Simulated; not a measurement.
**Geometry relaxation, with input and output: YHg**

System: YHg (2 atoms in the cell).
Method: DFT, PBE, PAW with the program's default frozen-core files, scalar-relativistic, no spin polarisation.

The structure derives from an entry of the Crystallography Open Database. It belongs to a series of runs on one base structure; here: cell and atoms relaxed, PAW files. Figures and captions count atoms from 1; the log counts them from 0 in places.

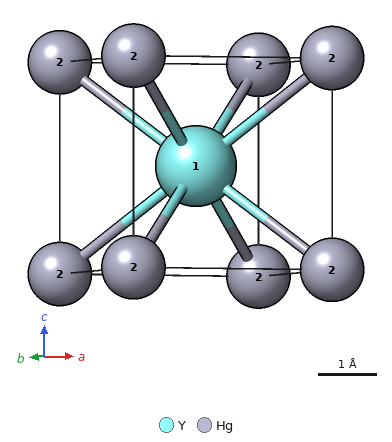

Fig. 1: The input geometry (ball-and-stick view of the cell of the calculation, seen at an oblique angle; atoms are numbered from 1 in the order of the input). Near neighbours in the crystal (not all of them lie inside the picture): Y has 8 Hg at 3.19 Å; Hg has 8 Y at 3.19 Å.

Summary:

| quantity | value |
| --- | --- |
| outcome | converged |
| space group (tolerance 0.01 Å) | Pm-3m (221) |
| electrons treated | 31 |
| free energy | −17663.1823 eV |
| Fermi energy | 13.329 eV |
| pressure | −0.01 GPa |
| final volume | 51.78 Å³ |
| largest force (length of the vector) at the end | under 0.001 eV/Å |
| final cell | a = 3.727 Å, b = 3.727 Å, c = 3.727 Å, α = 90.00°, β = 90.00°, γ = 90.00° |
| hardware | 1 thread of Arm Neoverse V2, 24 GiB of memory available, shared host |
| wall time | 9.8 s |
| peak memory | 0.35 GiB |

Notes:

Spin–orbit coupling is left out, which matters for Hg.

The input:
```yaml
crystal:
  lattice:
    - [3.68, 0.0, 0.0]
    - [0.0, 3.68, 0.0]
    - [0.0, 0.0, 3.68]
  atoms:
    - { symbol: "Y", position: [0.5, 0.5, 0.5] }
    - { symbol: Hg, position: [0.0, 0.0, 0.0] }
kpoints:
  mp_grid: { grid: [11, 11, 11] }
scf:
  occupations: { method: fermi_dirac, width: 0.05 }
hamiltonian:
  xc: pbe
  pseudopotentials: { kind: paw }
output:
  forces: true
  stress: true
relax:
  f_tol: 0.005
  max_steps: 50
  cell: {}
```

Launched with:
```bash
dft run input.yaml --threads 1 --pin off --max-ram 2048MiB --backend cpu --events-out ev --progress --plain --runs-dir out
```

What the program printed:
```
Engine: dft, aarch64-unknown-linux-gnu
Pseudopotentials: kind: paw
Pseudopotential: Y, paw, valence charge 11, recommended cutoff 420 eV (normal), Y.paw
Pseudopotential: Hg, paw, valence charge 20, recommended cutoff 420 eV (normal), Hg.paw
Functional definition: PBE
  parameter kappa = 0.804
  parameter beta = 0.06672455060314922
  exchange = pbe_x(kappa = kappa, mu = beta*pi^2/3)
  correlation = pbe_c(beta = beta)
Crystal: 2 atoms, lattice volume = 49.836 Å³
Basis set: ecut = 420 eV, 949 PW (Γ), exchange–correlation on 50×50×50 points (8 copies of the dense FFT grid, shifted against one another)
Bands: 20, of which v1, the nominal top of the filled ones, is band 16 counted from 1 (15 counted from 0)
Symmetry: 48 space group operations
Space group: Pm-3m (ITA 221), of the structure as read, at distance tolerance 3.7e-5 Å
k-points: 56 of 1331
Non-local potential: Y, projectors of the file, l = 0: 3, l = 1: 2, l = 2: 2, l = 3: 1
Non-local potential: Hg, projectors of the file, l = 0: 3, l = 1: 2, l = 2: 2, l = 3: 1
PAW form: soft (Blöchl's): semilocal exchange-correlation on the pseudo side does not see the compensation charge
PAW one-centre angular grid: Y, 590 points (default); XC on 64 Gauss nodes
PAW one-centre angular grid: Hg, 590 points (default); XC on 64 Gauss nodes
Initial density: superposition of atomic densities (neutral atoms: chi_scale 0, normalization atom), corrected by the library's trained network
Initial wavefunctions: pseudopotential atomic-orbital guess
Functional: x = pbe(κ = 0.804, μ = 0.2195149727645171), c = pbe(β = 0.06672455060314922)
SCF iter   1: F=—  HF=-17663.165166 eV  |F-HF|=—  |Δ(HF+E_count)|=         —  Δρ=1.75e-3  dr2=1.22e-3  ethr=1.77e-3  ⟨swp⟩=5.8  Hψ=4575  notcnv=0
preconditioner: auto → Kerker (q_TF=auto, 2.521 Å⁻¹)  [metal: Δε(μ)=0.041 eV  Ē_g=13.213 eV  σ=0.050 eV  W_gap=0.20  n_scr=18 (ndim 8)  ℏωp=24.1 eV  f_vac=0.000  D(μ)=1.94/eV (n_scr^D=18)]
SCF iter   2: F=—  HF=-17663.166243 eV  |F-HF|=—  |Δ(HF+E_count)|=   1.08e-3  Δρ=1.03e-3  dr2=4.27e-4  ethr=3.94e-6  ⟨swp⟩=2.5  Hψ=2321  notcnv=0
SCF iter   3: F=—  HF=-17663.166283 eV  |F-HF|=—  |Δ(HF+E_count)|=   4.04e-5  Δρ=2.42e-4  dr2=3.00e-5  ethr=1.38e-6  ⟨swp⟩=2.1  Hψ=1588  notcnv=0
SCF iter   4: F=—  HF=-17663.166287 eV  |F-HF|=—  |Δ(HF+E_count)|=   3.75e-6  Δρ=5.41e-5  dr2=1.12e-6  ethr=9.68e-8  ⟨swp⟩=2.9  Hψ=1713  notcnv=0
SCF iter   5: F=—  HF=-17663.166287 eV  |F-HF|=—  |Δ(HF+E_count)|=   3.67e-7  Δρ=1.27e-5  dr2=1.01e-7  ethr=3.60e-9  ⟨swp⟩=2.9  Hψ=2033  notcnv=0
SCF iter   6: F=-17663.166287 eV  HF=-17663.166287 eV  |F-HF|=1.64e-10  |Δ(HF+E_count)|=   1.34e-9  Δρ=3.12e-6  dr2=5.95e-9  ethr=3.23e-10  ⟨swp⟩=4.0  Hψ=3429  notcnv=0
SCF 1 converged in 6 iterations: F = -17663.166287 eV  dr2 = 5.95e-9
  greatest PAW one-centre occupation: 1.000 electrons in one spin orbital (limit 2), on the Hg atom at site 1 (counted from 0), in its partial waves of l = 0
relax step   1: F+E_penalty+E_count = -17663.16628739 eV  Δ(F+E_penalty+E_count) = +0.000e0 eV  max|allowed force component| = 8.349e-30 eV/Å  Δτ_max = 0.0000 Å  P = +2.734 GPa  Ω = 49.836 Å³  (6 SCF iters, dr2 threshold 1.00e-7 eV, accepted)
Crystal: 2 atoms, lattice volume = 53.023 Å³
Basis set: ecut = 420 eV, 1021 PW (Γ), exchange–correlation on 50×50×50 points (8 copies of the dense FFT grid, shifted against one another)
Initial density: handed on by an earlier stage of this run
Initial wavefunctions: those handed on with the density
iter 1 solved again at ethr=1.47e-4 eV; its pass at ethr=3.10e-3 eV (dr2=4.56e-2 eV) is discarded
SCF iter   1: F=—  HF=-17663.190659 eV  |F-HF|=—  |Δ(HF+E_count)|=         —  Δρ=6.14e-3  dr2=4.70e-2  ethr=1.47e-4  ⟨swp⟩=1.0  Hψ=6008  notcnv=0
preconditioner: auto → Kerker (q_TF=auto, 2.495 Å⁻¹)  [metal: Δε(μ)=0.100 eV  Ē_g=13.141 eV  σ=0.050 eV  W_gap=0.46  n_scr=18 (ndim 8)  ℏωp=23.4 eV  f_vac=0.000  D(μ)=1.61/eV (n_scr^D=6)]
SCF iter   2: F=—  HF=-17663.179595 eV  |F-HF|=—  |Δ(HF+E_count)|=   1.11e-2  Δρ=2.87e-3  dr2=1.17e-2  ethr=1.47e-4  ⟨swp⟩=2.4  Hψ=1517  notcnv=0
SCF iter   3: F=—  HF=-17663.176084 eV  |F-HF|=—  |Δ(HF+E_count)|=   3.51e-3  Δρ=9.11e-4  dr2=5.63e-4  ethr=3.77e-5  ⟨swp⟩=2.0  Hψ=1500  notcnv=0
SCF iter   4: F=—  HF=-17663.175956 eV  |F-HF|=—  |Δ(HF+E_count)|=   1.28e-4  Δρ=1.22e-4  dr2=7.75e-6  ethr=1.82e-6  ⟨swp⟩=2.0  Hψ=2165  notcnv=0
SCF iter   5: F=—  HF=-17663.175922 eV  |F-HF|=—  |Δ(HF+E_count)|=   3.41e-5  Δρ=2.98e-5  dr2=3.84e-7  ethr=2.50e-8  ⟨swp⟩=2.8  Hψ=1894  notcnv=0
SCF iter   6: F=-17663.175922 eV  HF=-17663.175922 eV  |F-HF|=4.47e-10  |Δ(HF+E_count)|=   1.16e-7  Δρ=4.10e-6  dr2=8.46e-9  ethr=6.45e-10  ⟨swp⟩=4.0  Hψ=3509  notcnv=0
SCF 2 converged in 6 iterations: F = -17663.175922 eV  dr2 = 8.46e-9
relax step   2: F+E_penalty+E_count = -17663.17592185 eV  Δ(F+E_penalty+E_count) = -9.634e-3 eV  max|allowed force component| = 4.865e-30 eV/Å  Δτ_max = 0.0000 Å  P = -1.470 GPa  Ω = 53.023 Å³  energy of the carried Pulay correction = -5.621e-4 eV  (6 SCF iters, dr2 threshold 2.00e-7 eV, accepted)
Crystal: 2 atoms, lattice volume = 51.864 Å³
iter 1 solved again at ethr=1.81e-5 eV; its pass at ethr=3.10e-3 eV (dr2=5.61e-3 eV) is discarded
SCF iter   1: F=—  HF=-17663.183676 eV  |F-HF|=—  |Δ(HF+E_count)|=         —  Δρ=2.17e-3  dr2=5.61e-3  ethr=1.81e-5  ⟨swp⟩=1.1  Hψ=5672  notcnv=0
preconditioner: auto → Kerker (q_TF=auto, 2.504 Å⁻¹)  [metal: Δε(μ)=0.042 eV  Ē_g=13.040 eV  σ=0.050 eV  W_gap=0.21  n_scr=18 (ndim 8)  ℏωp=23.6 eV  f_vac=0.000  D(μ)=1.91/eV (n_scr^D=18)]
SCF iter   2: F=—  HF=-17663.182362 eV  |F-HF|=—  |Δ(HF+E_count)|=   1.31e-3  Δρ=9.87e-4  dr2=1.32e-3  ethr=1.81e-5  ⟨swp⟩=2.1  Hψ=1460  notcnv=0
SCF iter   3: F=—  HF=-17663.181969 eV  |F-HF|=—  |Δ(HF+E_count)|=   3.93e-4  Δρ=3.19e-4  dr2=6.94e-5  ethr=4.25e-6  ⟨swp⟩=2.1  Hψ=1492  notcnv=0
SCF iter   4: F=—  HF=-17663.181922 eV  |F-HF|=—  |Δ(HF+E_count)|=   4.71e-5  Δρ=4.59e-5  dr2=7.99e-7  ethr=2.24e-7  ⟨swp⟩=2.6  Hψ=1746  notcnv=0
SCF iter   5: F=-17663.181922 eV  HF=-17663.181922 eV  |F-HF|=2.11e-8  |Δ(HF+E_count)|=   1.64e-7  Δρ=1.15e-5  dr2=6.79e-8  ethr=6.45e-10  ⟨swp⟩=4.0  Hψ=3498  notcnv=0
SCF 3 converged in 5 iterations: F = -17663.181922 eV  dr2 = 6.79e-8
relax step   3: F+E_penalty+E_count = -17663.18192224 eV  Δ(F+E_penalty+E_count) = -6.000e-3 eV  max|allowed force component| = 1.874e-30 eV/Å  Δτ_max = 0.0000 Å  P = -0.104 GPa  Ω = 51.864 Å³  energy of the carried Pulay correction = -3.617e-4 eV  (5 SCF iters, dr2 threshold 2.00e-7 eV, accepted)
Crystal: 2 atoms, lattice volume = 51.783 Å³
iter 1 solved again at ethr=7.27e-8 eV; its pass at ethr=3.10e-3 eV (dr2=2.25e-5 eV) is discarded
SCF iter   1: F=—  HF=-17663.181997 eV  |F-HF|=—  |Δ(HF+E_count)|=         —  Δρ=1.61e-4  dr2=3.10e-5  ethr=7.27e-8  ⟨swp⟩=2.6  Hψ=5737  notcnv=0
preconditioner: auto → Kerker (q_TF=auto, 2.505 Å⁻¹)  [metal: Δε(μ)=0.063 eV  Ē_g=13.086 eV  σ=0.050 eV  W_gap=0.31  n_scr=18 (ndim 8)  ℏωp=23.6 eV  f_vac=0.000  D(μ)=1.83/eV (n_scr^D=18)]
SCF iter   2: F=—  HF=-17663.181966 eV  |F-HF|=—  |Δ(HF+E_count)|=   3.10e-5  Δρ=7.22e-5  dr2=7.27e-6  ethr=7.27e-8  ⟨swp⟩=2.1  Hψ=1477  notcnv=0
SCF iter   3: F=—  HF=-17663.181963 eV  |F-HF|=—  |Δ(HF+E_count)|=   2.20e-6  Δρ=2.35e-5  dr2=4.46e-7  ethr=2.35e-8  ⟨swp⟩=2.0  Hψ=1473  notcnv=0
SCF iter   4: F=-17663.181963 eV  HF=-17663.181963 eV  |F-HF|=8.88e-10  |Δ(HF+E_count)|=   1.07e-7  Δρ=4.09e-6  dr2=6.30e-9  ethr=8.78e-11  ⟨swp⟩=3.1  Hψ=4316  notcnv=0
SCF 4 converged in 4 iterations: F = -17663.181963 eV  dr2 = 6.30e-9
relax step   4: F+E_penalty+E_count = -17663.18196331 eV  Δ(F+E_penalty+E_count) = -4.107e-5 eV  max|allowed force component| = 7.560e-31 eV/Å  Δτ_max = 0.0000 Å  P = -0.003 GPa  Ω = 51.783 Å³  energy of the carried Pulay correction = -3.475e-4 eV  (4 SCF iters, dr2 threshold 2.72e-8 eV, accepted)
Initial wavefunctions: pseudopotential atomic-orbital guess (no wavefunctions were taken with the density)
iter 1 solved again at ethr=1.20e-8 eV; its pass at ethr=3.10e-3 eV (dr2=3.73e-6 eV) is discarded
SCF iter   1: F=—  HF=-17663.182014 eV  |F-HF|=—  |Δ(HF+E_count)|=         —  Δρ=3.25e-4  dr2=1.51e-6  ethr=1.20e-8  ⟨swp⟩=4.0  Hψ=7774  notcnv=0
preconditioner: auto → Kerker (q_TF=auto, 2.505 Å⁻¹)  [metal: Δε(μ)=0.065 eV  Ē_g=13.090 eV  σ=0.050 eV  W_gap=0.32  n_scr=18 (ndim 8)  ℏωp=23.6 eV  f_vac=0.000  D(μ)=1.82/eV (n_scr^D=18)]
SCF iter   2: F=—  HF=-17663.182225 eV  |F-HF|=—  |Δ(HF+E_count)|=   2.11e-4  Δρ=1.65e-4  dr2=3.86e-7  ethr=4.88e-9  ⟨swp⟩=1.0  Hψ=1120  notcnv=0
SCF iter   3: F=—  HF=-17663.182299 eV  |F-HF|=—  |Δ(HF+E_count)|=   7.38e-5  Δρ=5.42e-6  dr2=1.97e-9  ethr=1.24e-9  ⟨swp⟩=2.0  Hψ=1294  notcnv=0
SCF iter   4: F=—  HF=-17663.182299 eV  |F-HF|=—  |Δ(HF+E_count)|=   5.50e-8  Δρ=1.02e-6  dr2=2.18e-10  ethr=6.36e-12  ⟨swp⟩=2.2  Hψ=1676  notcnv=0
SCF iter   5: F=-17663.182299 eV  HF=-17663.182299 eV  |F-HF|=1.09e-11  |Δ(HF+E_count)|=   1.08e-9  Δρ=2.20e-7  dr2=1.21e-11  ethr=1.00e-12  ⟨swp⟩=4.0  Hψ=5043  notcnv=0
SCF 5 converged in 5 iterations: F = -17663.182299 eV  dr2 = 1.21e-11
relax step   5: F+E_penalty+E_count = -17663.18229876 eV  Δ(F+E_penalty+E_count) = -3.355e-4 eV  max|allowed force component| = 3.451e-31 eV/Å  Δτ_max = 0.0000 Å  P = -0.006 GPa  Ω = 51.783 Å³  stress off target by 6.12e-3 GPa  SCF on the basis re-selected at this cell (its energy is not comparable with the rows above)  (5 SCF iters)
```

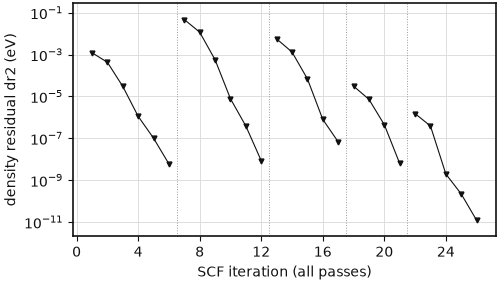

Fig. 2: Convergence of the self-consistent field: density residual dr2 against the SCF iteration. The dotted lines part the SCF passes of the relaxation: geometry steps, rejected trials and re-solves on a re-selected basis. The 5 passes take 4 to 6 iterations each, 26 in all.

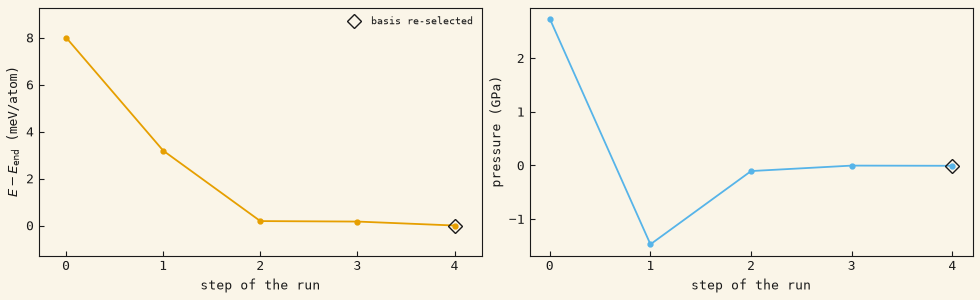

Fig. 3: Progress of the relaxation, step by step (the first geometry is step 0 here and step 1 in the log).

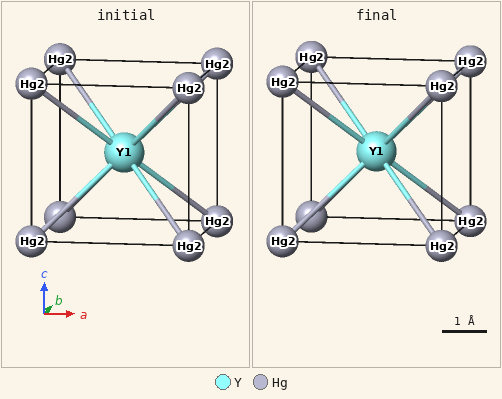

Fig. 4: Before (left) and after (right) the relaxation, at one scale (ball-and-stick view of the cell of the calculation, seen slightly off an axis). The energy falls by 7.8 meV per atom in 3 geometry steps. All forces vanish by symmetry, so only the cell relaxes. Pressure: 2.73 GPa at the start and −0.01 GPa at the end. No atom moves by more than 0.005 Å relative to the cell. The volume changes by +3.9 %, with a = b = c 3.680 → 3.727 Å (+1.3 %). Among the contacts that change: Y1–Hg2 3.187 → 3.228 Å. The space group stays Pm-3m (No. 221). A last SCF at the same geometry on a re-selected plane-wave basis shifts the energy by −0.2 meV per atom. (Atoms are counted from 1 in the order of the input.)

```
basis re-selected at this cell: Δ(F+E_penalty+E_count) = -3.355e-4 eV, ΔP = -0.004 GPa vs the last step (what re-selecting the basis moved, of the pressure what is left beyond the Pulay correction that the steps carried, after the strain that the cell walked since its last selection, with what the two solves' SCF thresholds leave and, on support functions, any second-order correction that the steps lacked; it is no measure of the basis error at this ecutwfc). This SCF's stress stands 6.12e-3 GPa from its target on what of the cell is left free (relax.cell.stress_tol is 5.00e-2 GPa) and its largest allowed force component is 3.45e-31 eV/Å (relax.f_tol is 5.00e-3 eV/Å): within both
SCF converged after 5 iterations
Free energy (F): -17663.182299 eV
Harris-Foulkes:  -17663.182299 eV  (|F-HF|=1.09e-11)
Internal energy: -17663.165987 eV  (E = F + TS)
E sigma→0 (E₀):  -17663.174143 eV
Entropy (-TS):   -0.016312 eV (-8.156 meV/atom)
Fermi energy:    13.328823 eV
--- Per-component energies (eV) ---
  E_band       = -513.511545
  E_kinetic    = 908.251558
  E_local      = -3395.169081  (includes V_loc(G=0)·N_el)
  E_nonlocal   = 118.886579
  E_hartree    = 1404.893610
  E_xc         = -395.142247
  E_vxc        = -463.259986  (∫ρ·V_xc dr)
  E_paw        = -12767.894910  (= ΣΔE_a)
  E_vpaw       = -492.008664  (= ΣTr[D̂ρ^β])
  E_aug_tail   = 0.000944  (compensation charges beyond the density's cutoff)
  E_ewald      = -3536.992441
  E_smearing   = -0.016312  (= −TS)
  E_closure    = 0.000000  (closes the sum)
  Σ components = -17663.182299   (vs F -17663.182299, Δ=0.00e0)
--- Forces (eV/Å), atoms counted from 1 ---
  atom   1  Y      0.00000000     0.00000000     0.00000000
  atom   2  Hg    -0.00000000    -0.00000000     0.00000000
  max |Σ_I F_I| component: 6.90e-31 eV/Å
--- Stress (GPa, compression-positive) ---
       -0.006123      -0.000000      -0.000000
       -0.000000      -0.006123       0.000000
        0.000000       0.000000      -0.006123
  P = ⅓ Tr σ = -0.0061 GPa (-0.061 kbar)
--- Relaxed structure (4 steps of the walk, 4 accepted, 1 SCFs on fresh bases) ---
  F+E_penalty+E_count = -17663.18229876 eV   max|allowed force component| = 3.451e-31 eV/Å   (the final SCF, on the basis selected at the relaxed cell)
  cell:  # Å, volume = 51.7831 Å³
    - [3.727313274848411, 1.147533258530728e-33, -1.2438297557500897e-34]
    - [6.981496048403729e-34, 3.727313274848411, 3.209883240645393e-35]
    - [-1.8858064038791684e-34, 3.209883240645393e-35, 3.727313274848411]
  atoms:
    - { symbol: Y, position: [0.5, 0.5, 0.5] }
    - { symbol: Hg, position: [7.632195205339901e-36, 5.451568003782828e-37, -1.0903136007656762e-36] }
```

Trajectory as extended XYZ (Å, eV, eV/Å), 5 frames, from step=1 to step=5:
```
2
Lattice="3.6800 0.0000 0.0000 0.0000 3.6800 0.0000 0.0000 0.0000 3.6800" Properties=species:S:1:pos:R:3:forces:R:3 step=1 energy=-17663.16629 pressure_GPa=2.73
Y     1.8400    1.8400    1.8400    0.0000   0.0000   0.0000
Hg    0.0000    0.0000    0.0000    0.0000   0.0000   0.0000
2
Lattice="3.7568 0.0000 0.0000 0.0000 3.7568 0.0000 0.0000 0.0000 3.7568" Properties=species:S:1:pos:R:3:forces:R:3 step=2 energy=-17663.17592 pressure_GPa=-1.47
Y     1.8784    1.8784    1.8784    0.0000   0.0000   0.0000
Hg    0.0000    0.0000    0.0000    0.0000   0.0000   0.0000
2
Lattice="3.7292 0.0000 0.0000 0.0000 3.7292 0.0000 0.0000 0.0000 3.7292" Properties=species:S:1:pos:R:3:forces:R:3 step=3 energy=-17663.18192 pressure_GPa=-0.10
Y     1.8646    1.8646    1.8646    0.0000   0.0000   0.0000
Hg    0.0000    0.0000    0.0000    0.0000   0.0000   0.0000
2
Lattice="3.7273 0.0000 0.0000 0.0000 3.7273 0.0000 0.0000 0.0000 3.7273" Properties=species:S:1:pos:R:3:forces:R:3 step=4 energy=-17663.18196 pressure_GPa=-0.00
Y     1.8637    1.8637    1.8637    0.0000   0.0000   0.0000
Hg    0.0000    0.0000    0.0000    0.0000   0.0000   0.0000
2
Lattice="3.7273 0.0000 0.0000 0.0000 3.7273 0.0000 0.0000 0.0000 3.7273" Properties=species:S:1:pos:R:3:forces:R:3 step=5 energy=-17663.18230 pressure_GPa=-0.01
Y     1.8637    1.8637    1.8637    0.0000   0.0000   0.0000
Hg    0.0000    0.0000    0.0000    0.0000   0.0000   0.0000
```
